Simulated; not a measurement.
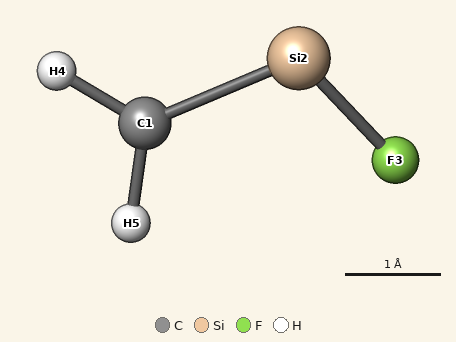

Figure 1. The structure as given in the input (ball-and-stick view, seen at a tilt; atoms are numbered from 1 in the order of the input). Bond lengths as drawn: C–H 1.09 Å, C–Si 1.85 Å and F–Si 1.62 Å.

## Single-point calculation, with input and output: CH₂FSi

The run: single-point calculation of CH₂FSi, multiplicity 2. Method and program: UKS PBE-D4/def2-TZVPP.

The geometry comes from this level: PBE0-D4/def2-TZVP.

Input
```yaml
crystal:
  periodic: [false, false, false]
  atoms:
    - {symbol: C, position_ang: [-0.579281, -0.374946, -0.036436]}
    - {symbol: Si, position_ang: [0.130726, 1.289282, -0.413101]}
    - {symbol: F, position_ang: [1.702874, 1.002102, -0.152666]}
    - {symbol: H, position_ang: [-1.623679, -0.605578, -0.242295]}
    - {symbol: H, position_ang: [-0.093224, -1.094169, 0.623499]}
basis:
  gaussian: {orbitals: def2-TZVPP}
magnetization: {spin_polarized: true, initial_magnetization: 1}
hamiltonian: {xc: pbe, dispersion: d4}
```

Hardware: 2 threads of Arm Neoverse V2, 23 GiB of memory available, shared host.

Launched with:
```bash
dft run in.yaml --threads 2 --pin off --events-out ev --progress --plain --max-ram 4352MiB
```

Output
```
Functional definition: PBE
  name "PBE"
  cite "Perdew, Burke & Ernzerhof, Phys. Rev. Lett. 77, 3865 (1996) doi:10.1103/PhysRevLett.77.3865"
  parent pbe
  parameter kappa = 0.804
  parameter beta = 0.06672455060314922
  exchange = pbe_x(kappa = kappa, mu = beta*pi^2/3)
  correlation = pbe_c(beta = beta)
742 factors; their error is unknown
mean field evaluation 1: about -11639.4040 eV, gradient 5.7e1 eV
mean field evaluation 2: about -11529.6644 eV, gradient 1.2e2 eV
mean field evaluation 4: about -11649.6324 eV, gradient 3.2e1 eV
mean field evaluation 8: about -11656.6976 eV, gradient 5.4e-1 eV
mean field evaluation 16: about -11656.6783 eV, gradient 4.2e-3 eV
mean field evaluation 32: about -11656.5000 eV, gradient 7.9e-1 eV
mean field -11656.67831290 eV, -428.3750268188 hartree, gradient 4.5e-5 eV, S^2 0.776292; 3 other end points of the search recorded, 0 dependent functions left out
reference -11656.67834492 eV, -428.3750279955 hartree; 16, 15 occupied and 116, 117 virtual orbitals, 742 factors
Total energy: -11656.75276659 eV, -428.3777629412 hartree
```

Summary

```tsv
quantity	value
outcome	converged
total energy	−11656.7528 eV
mean-field energy	−11656.6783 eV
dispersion energy	−0.0744 eV
⟨S²⟩	0.776
SCF solution under orbital rotations	stable
wall time	2.3 s (CPU time 4.3 s)
peak memory	0.32 GiB
```
